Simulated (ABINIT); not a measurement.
**TlBr (Pm-3m): G0W0 with and without spin-orbit coupling**

Is the spin-orbit change of the gap of TlBr (Pm-3m) the same in DFT and in GW?

Calculated with ABINIT 10.8.3; PBE and many-body steps on it, plane waves.

**1. Starting point**

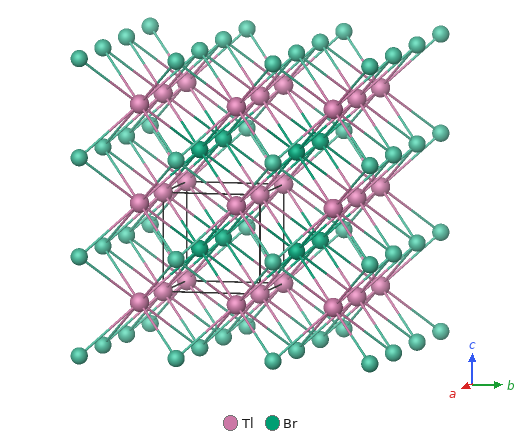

The starting structure, seen slightly off an axis (thallium pink, bromine teal). 2×2×2 cells are drawn. Some periodic images of atoms are drawn too.

The cell and positions come from the Crystallography Open Database and are kept as given unless a step says otherwise. Spin-orbit coupling is left out unless a step names it.

**2. Empty states on the mesh, 4×4×4 mesh, 81 bands**

This step: ABINIT 10.8.3; DFT, PBE, plane waves, norm-conserving pseudopotentials.

The sums over transitions need many empty states on a uniform mesh; this step solves for them.

Contents of run.abi:

```
acell 3*1.0 Angstrom
rprim 
  3.980000000000 0.000000000000 0.000000000000
  0.000000000000 3.980000000000 0.000000000000
  0.000000000000 0.000000000000 3.980000000000
ntypat 2
znucl 81 35
natom 2
typat 1 2
xred 
  0.000000000000 0.000000000000 0.000000000000
  0.500000000000 0.500000000000 0.500000000000
pp_dirpath "pseudos"
pseudos "Tl.upf, Br.upf"
ecut 34
ngkpt 4 4 4
nshiftk 1
shiftk 0 0 0
kptopt 1
chksymbreak 0
iscf -2
irdden 1
istwfk *1
nband 81
nbdbuf 6
tolwfr 1e-09
nstep 60
prtvol 0
indata_prefix "in"
outdata_prefix "out"
tmpdata_prefix "tmp"
```

The run is started by

```sh
$ OMP_NUM_THREADS=1 mpirun -n 8 abinit run.abi > log
```

Numbers of over 12 decimals in the logs are rounded to 6 here.

What it wrote:

```text
.Version 10.8.3 of ABINIT. v10.8.2 released Aug 2026.

 Symmetries : space group Pm -3 m (#221); Bravais cP (primitive cubic)
[... echo of the input left out ...]
== DATASET  1 ==================================================================
-   mpi_nproc: 8, omp_nthreads: 1 (-1 if OMP is not activated)
-    --> not optimal distribution: autoparal keyword recommended in input file <--

--- !DatasetInfo
iteration_state: {dtset: 1, }
dimensions: {natom: 2, nkpt: 10, mband: 81, nsppol: 1, nspinor: 1, nspden: 1, mpw: 4068, }
cutoff_energies: {ecut:  34.0, pawecutdg:  -1.0, }
[...]
1.69017    1.72313    1.72313    1.79515    1.79515    1.79515    1.83090    1.83428
   1.83428    1.83428    1.83623    1.88484    1.88484    1.88484    2.00584    2.00808
   2.00963
 prteigrs : prtvol=0 or 1, do not print more k-points.

== END DATASET(S) ==============================================================
================================================================================

 -outvars: echo values of variables after computation  --------
            nband          81
             nkpt          10
          spgroup         221
 [... the other variables as echoed above ...]

 Calculation completed.
```

The job ended after 29 s (8 MPI ranks of AMD EPYC 7R43, shared host; peak memory 0.6 GiB; 3.7 min of CPU time).

Numbers from this step:

* gap: 1.863 eV
* k of the valence top: 0.5, 0, 0
* k of the conduction bottom: 0.5, 0, 0
* least direct gap: 1.863 eV
* k points computed: 10
* lowest point of the top converged band, above the valence top: 46.14 eV

On this mesh the gap is 1.863 eV.

The density comes from a self-consistent run that is not shown.

**3. Screening, 4×4×4 mesh, 75 bands, screening to 119.7 eV**

The RPA dielectric matrix is built and inverted for each q.

This step: RPA screening on PBE, plane waves, norm-conserving pseudopotentials.

run.abi, as its differences from that of step 2:

```diff
@@ -20,10 +20,11 @@
 chksymbreak 0
-iscf -2
-irdden 1
 istwfk *1
-nband 81
-nbdbuf 6
-tolwfr 1e-09
-nstep 60
-prtvol 0
+occopt 1
+irdwfk 1
+optdriver 3
+nband 75
+ecuteps 4.4
+inclvkb 0
+awtr 1
+symchi 1
 indata_prefix "in"
```

What it wrote:

```text
.Version 10.8.3 of ABINIT. v10.8.2 released Aug 2026.

 Symmetries : space group Pm -3 m (#221); Bravais cP (primitive cubic)
[... echo of the input left out ...]
== DATASET  1 ==================================================================
-   mpi_nproc: 8, omp_nthreads: 1 (-1 if OMP is not activated)

--- !DatasetInfo
iteration_state: {dtset: 1, }
dimensions: {natom: 2, nkpt: 10, mband: 75, nsppol: 1, nspinor: 1, nspden: 1, mpw: 4068, }
cutoff_energies: {ecut:  34.0, pawecutdg:  -1.0, }
electrons: {nelect:   3.80000000E+01, charge:   0.00000000E+00, occopt:   1.00000000E+00, tsmear:   1.00000000E-02, }

 SCREENING: Calculation of the susceptibility and dielectric matrices

 Based on a program developped by R.W. Godby, V. Olevano, G. Onida, and L. Reining.
 Incorporated in ABINIT by V. Olevano, G.-M. Rignanese, and M. Torrent.
.Using double precision arithmetic ; gwpc =  8

[... cell and pseudopotentials left out ...]
--------------------------------------------------------------------------------

 ==== K-mesh for the wavefunctions ====
 Number of points in the irreducible wedge :    10
[... list of points left out ...]
 Together with 48 symmetry operations and time-reversal symmetry
 yields    64 points in the full Brillouin Zone.

 ==== Q-mesh for the screening function ====
 Number of points in the irreducible wedge :    10
[... list of points left out ...]
 Together with 48 symmetry operations and time-reversal symmetry
 yields    64 points in the full Brillouin Zone.

 setmesh: FFT mesh size selected  =    27x   27x   27
          total number of points  =        19683

 vcoul_init : cutoff-mode = AUXILIARY_FUNCTION
 q-points for optical limit:   1
     1)      0.000010    0.000020    0.000030

- screening: taking advantage of time-reversal symmetry
- Maximum band index for partially occupied states nbvw = 19
- Remaining bands to be divided among processors   nbcw = 56
- Number of bands treated by each node ~7

 Number of electrons calculated from density =   38.0000; Expected =   38.0000
 average of density, n =  0.089318
 r_s =    1.3878
 omega_plasma =   28.8287 [eV]

 calculating chi0 at frequencies [eV] :
  1    0.000000E+00    0.000000E+00
  2    0.000000E+00    2.882866E+01

--------------------------------------------------------------------------------
  q-point number  1        q = ( 0.000000, 0.000000, 0.000000) [r.l.u.]
--------------------------------------------------------------------------------
[... chi0 elements left out ...]
 For q-point:  0.000010 0.000020 0.000030
  dielectric constant =   6.2259
  dielectric constant without local fields =   7.1750

  Average fulfillment of the sum rule on Im[epsilon] for q-point    1 :     47.36  [%]
[... wings left out ...]
  q-point number  2        q = ( 0.250000, 0.000000, 0.000000) [r.l.u.]
--------------------------------------------------------------------------------
[... chi0 elements left out ...]
  Average fulfillment of the sum rule on Im[epsilon] for q-point    2 :     62.12  [%]

 [... 8 further q-points ...]
```

Run time: 28 s. Hardware: 8 MPI ranks; peak memory 1.4 GiB; 3.7 min of CPU time.

This step gave:

```yaml
eps_infinity_with_local_fields_on_this_mesh_along_the_program_s_q_direction: 6.226
the_same_without_local_fields: 7.175
plasma_frequency: 28.83 eV
plane_waves_in_the_screening_matrix: 179
```

Local fields lower ε∞ by 13 %. On a Γ-centred mesh this coarse the value itself is usually too large, while a short band sum pulls it down.

**4. Scalar-relativistic**

The self-energy is evaluated for the states that the input lists, and the levels follow from it, in one-shot runs by the linearised quasiparticle equation.

This step: G0W0 on PBE, plane waves, norm-conserving pseudopotentials.

run.abi, as its differences from that of step 3:

```diff
@@ -23,8 +23,17 @@
 irdwfk 1
-optdriver 3
+optdriver 4
 nband 75
+gwcalctyp 0
+ecutsigx 34
+symsigma 1
+nkptgw 2
+kptgw 
+  0.5000000000 0.0000000000 0.0000000000
+  0.0000000000 0.0000000000 0.0000000000
+bdgw 
+  17 22
+  17 21
 ecuteps 4.4
-inclvkb 0
-awtr 1
-symchi 1
+irdscr 1
+ppmodel 1
 indata_prefix "in"
```

What it wrote:

```text
.Version 10.8.3 of ABINIT. v10.8.2 released Aug 2026.

 Symmetries : space group Pm -3 m (#221); Bravais cP (primitive cubic)
[... echo of the input left out ...]
== DATASET  1 ==================================================================
-   mpi_nproc: 8, omp_nthreads: 1 (-1 if OMP is not activated)

--- !DatasetInfo
iteration_state: {dtset: 1, }
dimensions: {natom: 2, nkpt: 10, mband: 75, nsppol: 1, nspinor: 1, nspden: 1, mpw: 4068, }
cutoff_energies: {ecut:  34.0, pawecutdg:  -1.0, }
electrons: {nelect:   3.80000000E+01, charge:   0.00000000E+00, occopt:   1.00000000E+00, tsmear:   1.00000000E-02, }

 SIGMA: Calculation of the GW corrections

 Based on a program developped by R.W. Godby, V. Olevano, G. Onida, and L. Reining.
 Incorporated in ABINIT by V. Olevano, G.-M. Rignanese, and M. Torrent.
.Using double precision arithmetic ; gwpc =  8

[... cell and pseudopotentials left out ...]
--------------------------------------------------------------------------------

 ==== K-mesh for the wavefunctions ====
 Number of points in the irreducible wedge :    10
[... list of points left out ...]
 Together with 48 symmetry operations and time-reversal symmetry
 yields    64 points in the full Brillouin Zone.

 ==== Q-mesh for screening function ====
 Number of points in the irreducible wedge :    10
[... list of points left out ...]
 Together with 48 symmetry operations and time-reversal symmetry
 yields    64 points in the full Brillouin Zone.

 vcoul_init : cutoff-mode = AUXILIARY_FUNCTION
 q-points for optical limit:   1
     1)      0.000010    0.000020    0.000030
 setmesh: FFT mesh size selected  =    40x   40x   40
          total number of points  =        64000

 Number of electrons calculated from density =   38.0000; Expected =   38.0000
 average of density, n =  0.089318
 r_s =    1.3878
 omega_plasma =   28.8287 [eV]

 === KS Band Gaps ===
  >>>> For spin  1
   Minimum direct gap =   1.8625 [eV], located at k-point      :   0.5000  0.0000  0.0000
   Fundamental gap    =   1.8625 [eV], Top of valence bands at :   0.5000  0.0000  0.0000
                                       Bottom of conduction at :   0.5000  0.0000  0.0000
 SIGMA fundamental parameters:
 PLASMON POLE MODEL  1
 number of plane-waves for SigmaX                 3959
 number of plane-waves for SigmaC and W            179
 number of plane-waves for wavefunctions          3959
 number of bands                                    75
 number of independent spin polarizations            1
 number of spinorial components                      1
 number of k-points in IBZ                          10
 number of q-points in IBZ                          10
 number of symmetry operations                      48
 number of k-points in BZ                           64
 number of q-points in BZ                           64
 number of frequencies for dSigma/dE                 9
 frequency step for dSigma/dE [eV]                0.25
 number of omega for Sigma on real axis              0
 max omega for Sigma on real axis  [eV]           0.00
 zcut for avoiding poles [eV]                     0.10

 EPSILON^-1 parameters (SCR file):
 dimension of the eps^-1 matrix on file            179
 dimension of the eps^-1 matrix used               179
 number of plane-waves for wavefunctions          3959
 number of bands                                    75
 number of q-points in IBZ                          10
 number of frequencies                               2
 number of real frequencies                          1
 number of imag frequencies                          1

 matrix elements of self-energy operator (all in [eV])

 Perturbative Calculation

--- !SelfEnergy_ee
iteration_state: {dtset: 1, }
kpoint     : [   0.500,    0.000,    0.000, ]
spin       : 1
KS_gap     :    1.862
QP_gap     :    3.356
Delta_QP_KS:    1.493
data: !SigmaeeData |
     Band     E0 <VxcDFT>   SigX SigC(E0)      Z dSigC/dE  Sig(E)    E-E0       E
       17   3.024 -14.779 -19.802   3.083   0.795  -0.258 -16.322  -1.543   1.480
       18   3.024 -14.779 -19.802   3.083   0.795  -0.258 -16.322  -1.543   1.480
       19   3.826 -14.940 -18.381   1.962   0.808  -0.237 -16.136  -1.196   2.630
       20   5.688  -9.447  -6.169  -2.921   0.832  -0.201  -9.150   0.298   5.986
       21   9.598 -10.016  -5.523  -3.539   0.826  -0.211  -9.228   0.788  10.385
       22   9.598 -10.016  -5.523  -3.539   0.826  -0.211  -9.228   0.788  10.385

--- !SelfEnergy_ee
iteration_state: {dtset: 1, }
kpoint     : [   0.000,    0.000,    0.000, ]
spin       : 1
KS_gap     :    8.321
QP_gap     :   10.256
Delta_QP_KS:    1.935
data: !SigmaeeData |
     Band     E0 <VxcDFT>   SigX SigC(E0)      Z dSigC/dE  Sig(E)    E-E0       E
       17   2.525 -13.885 -18.874   3.075   0.794  -0.260 -15.403  -1.518   1.007
       18   2.525 -13.885 -18.874   3.075   0.794  -0.260 -15.403  -1.518   1.007
       19   2.525 -13.885 -18.874   3.075   0.794  -0.260 -15.403  -1.518   1.007
       20  10.846  -8.544  -4.214  -3.827   0.829  -0.207  -8.127   0.417  11.263
       21  10.846  -8.544  -4.214  -3.827   0.829  -0.207  -8.127   0.417  11.263

== END DATASET(S) ==============================================================
================================================================================

 -outvars: echo values of variables after computation  --------
           etotal      0.0000000000E+00
            nband          75
             nkpt          10
          spgroup         221
 [... the other variables as echoed above ...]

 Calculation completed.
```

The job ended after 12 s (8 MPI ranks; peak memory 1.2 GiB).

This step gave:

```yaml
g0w0_gap_on_the_points_computed: 3.356 eV
starting_gap_on_the_mesh: 1.863 eV
k_of_the_valence_top: 0.5, 0, 0
k_of_the_conduction_bottom: 0.5, 0, 0
z_at_the_valence_top: 0.808
z_at_the_conduction_bottom: 0.832
least_direct_g0w0_gap_on_the_computed_points: 3.356 eV
```

The gap on the mesh goes from 1.86 eV to 3.36 eV, a correction of +1.49 eV.

**5. Empty states on the mesh, 4×4×4 mesh, 164 bands**

This step: DFT, PBE with spin-orbit coupling, plane waves, norm-conserving pseudopotentials.

run.abi, as its differences from that of step 4:

```diff
@@ -15,2 +15,3 @@
 ecut 34
+nspinor 2
 ngkpt 4 4 4
@@ -20,20 +21,10 @@
 chksymbreak 0
+iscf -2
+irdden 1
 istwfk *1
-occopt 1
-irdwfk 1
-optdriver 4
-nband 75
-gwcalctyp 0
-ecutsigx 34
-symsigma 1
-nkptgw 2
-kptgw 
-  0.5000000000 0.0000000000 0.0000000000
-  0.0000000000 0.0000000000 0.0000000000
-bdgw 
-  17 22
-  17 21
-ecuteps 4.4
-irdscr 1
-ppmodel 1
+nband 164
+nbdbuf 14
+tolwfr 1e-09
+nstep 60
+prtvol 0
 indata_prefix "in"
```

What it wrote:

```text
.Version 10.8.3 of ABINIT. v10.8.2 released Aug 2026.

 Symmetries : space group Pm -3 m (#221); Bravais cP (primitive cubic)
[... echo of the input left out ...]
== DATASET  1 ==================================================================
-   mpi_nproc: 8, omp_nthreads: 1 (-1 if OMP is not activated)
-    --> not optimal distribution: autoparal keyword recommended in input file <--

--- !DatasetInfo
iteration_state: {dtset: 1, }
dimensions: {natom: 2, nkpt: 10, mband: 164, nsppol: 1, nspinor: 2, nspden: 1, mpw: 4068, }
cutoff_energies: {ecut:  34.0, pawecutdg:  -1.0, }
[...]
1.80997    1.80997    1.83137    1.83137    1.83674    1.83674    1.84327    1.84327
   1.87740    1.87740    1.87740    1.87740    2.00456    2.00515    2.00595    2.00634
   2.00858    2.00965    2.01002    2.01003
 prteigrs : prtvol=0 or 1, do not print more k-points.

== END DATASET(S) ==============================================================
================================================================================

 -outvars: echo values of variables after computation  --------
            nband         164
             nkpt          10
          spgroup         221
 [... the other variables as echoed above ...]

 Calculation completed.
```

Elapsed: 2.7 min, on 8 MPI ranks; peak memory 0.85 GiB; 22 min of CPU time.

Numbers from this step:

| Quantity | Value |
| --- | --- |
| gap | 1.240 eV |
| k of the valence top | 0.5, 0, 0 |
| k of the conduction bottom | 0.5, 0.5, 0.5 |
| least direct gap | 1.642 eV |
| k points computed | 10 |
| lowest point of the top converged band, above the valence top | 46.11 eV |

On this mesh the gap is 1.240 eV.

The density comes from a self-consistent run that is not shown, made with spin-orbit coupling and fully relativistic files.

**6. Screening, 4×4×4 mesh, 150 bands, screening to 119.7 eV**

This step: RPA screening on PBE with spin-orbit coupling, plane waves, norm-conserving pseudopotentials.

run.abi, as its differences from that of step 5:

```diff
@@ -21,10 +21,11 @@
 chksymbreak 0
-iscf -2
-irdden 1
 istwfk *1
-nband 164
-nbdbuf 14
-tolwfr 1e-09
-nstep 60
-prtvol 0
+occopt 1
+irdwfk 1
+optdriver 3
+nband 150
+ecuteps 4.4
+inclvkb 0
+awtr 1
+symchi 1
 indata_prefix "in"
```

What it wrote:

```text
.Version 10.8.3 of ABINIT. v10.8.2 released Aug 2026.

 Symmetries : space group Pm -3 m (#221); Bravais cP (primitive cubic)
[... echo of the input left out ...]
== DATASET  1 ==================================================================
-   mpi_nproc: 8, omp_nthreads: 1 (-1 if OMP is not activated)

--- !DatasetInfo
iteration_state: {dtset: 1, }
dimensions: {natom: 2, nkpt: 10, mband: 150, nsppol: 1, nspinor: 2, nspden: 1, mpw: 4068, }
cutoff_energies: {ecut:  34.0, pawecutdg:  -1.0, }
electrons: {nelect:   3.80000000E+01, charge:   0.00000000E+00, occopt:   1.00000000E+00, tsmear:   1.00000000E-02, }

 SCREENING: Calculation of the susceptibility and dielectric matrices

 Based on a program developped by R.W. Godby, V. Olevano, G. Onida, and L. Reining.
 Incorporated in ABINIT by V. Olevano, G.-M. Rignanese, and M. Torrent.
.Using double precision arithmetic ; gwpc =  8

[... cell and pseudopotentials left out ...]
--------------------------------------------------------------------------------

 ==== K-mesh for the wavefunctions ====
 Number of points in the irreducible wedge :    10
[... list of points left out ...]
 Together with 48 symmetry operations and time-reversal symmetry
 yields    64 points in the full Brillouin Zone.

 ==== Q-mesh for the screening function ====
 Number of points in the irreducible wedge :    10
[... list of points left out ...]
 Together with 48 symmetry operations and time-reversal symmetry
 yields    64 points in the full Brillouin Zone.

 setmesh: FFT mesh size selected  =    27x   27x   27
          total number of points  =        19683

 vcoul_init : cutoff-mode = AUXILIARY_FUNCTION
 q-points for optical limit:   1
     1)      0.000010    0.000020    0.000030

- screening: taking advantage of time-reversal symmetry
- Maximum band index for partially occupied states nbvw = 38
- Remaining bands to be divided among processors   nbcw = 112
- Number of bands treated by each node ~14

 Number of electrons calculated from density =   38.0000; Expected =   38.0000
 average of density, n =  0.089318
 r_s =    1.3878
 omega_plasma =   28.8287 [eV]

 calculating chi0 at frequencies [eV] :
  1    0.000000E+00    0.000000E+00
  2    0.000000E+00    2.882866E+01

--------------------------------------------------------------------------------
  q-point number  1        q = ( 0.000000, 0.000000, 0.000000) [r.l.u.]
--------------------------------------------------------------------------------
[... chi0 elements left out ...]
 For q-point:  0.000010 0.000020 0.000030
  dielectric constant =   6.9807
  dielectric constant without local fields =   8.0284

  Average fulfillment of the sum rule on Im[epsilon] for q-point    1 :     48.32  [%]
[... wings left out ...]
  q-point number  2        q = ( 0.250000, 0.000000, 0.000000) [r.l.u.]
--------------------------------------------------------------------------------
[... chi0 elements left out ...]
  Average fulfillment of the sum rule on Im[epsilon] for q-point    2 :     65.68  [%]

 [... 8 further q-points ...]
```

The job ended after 2.6 min (8 MPI ranks; peak memory 3.7 GiB).

This step gave:

| Property | Result |
| --- | --- |
| ε∞ with local fields, on this mesh, along the program's q direction | 6.981 |
| the same without local fields | 8.028 |
| plasma frequency | 28.83 eV |
| plane waves in the screening matrix | 179 |

(Continued in part 2 of 2.)

[Paths, hosts, dates, memory and timing lines, banners, echoed tables and standing remarks are left out of the program output.]

[Logs are printed without paths, hosts, clocks, repeated set-up lines and the standing remarks that a program may print on its own settings, such as how far it seeks lower states.]

[Runs of the session that timed out or met a known fault of the program may be left out.]

[Hosts, paths, dates, database ids (printed as entryN), source tags and the programs' standing remarks are cut or masked in the printed files.]

[G0W0 gaps are taken among the corrected bands and points alone; a level outside them can change the order at an edge.]

[Where the unnamed code stands beside ABINIT at settings called matched, ABINIT's density can come from a denser mesh and the files from another edition; pairs whose starting gaps differed by over 0.03 eV were left out, so agreement reads better than it is.]
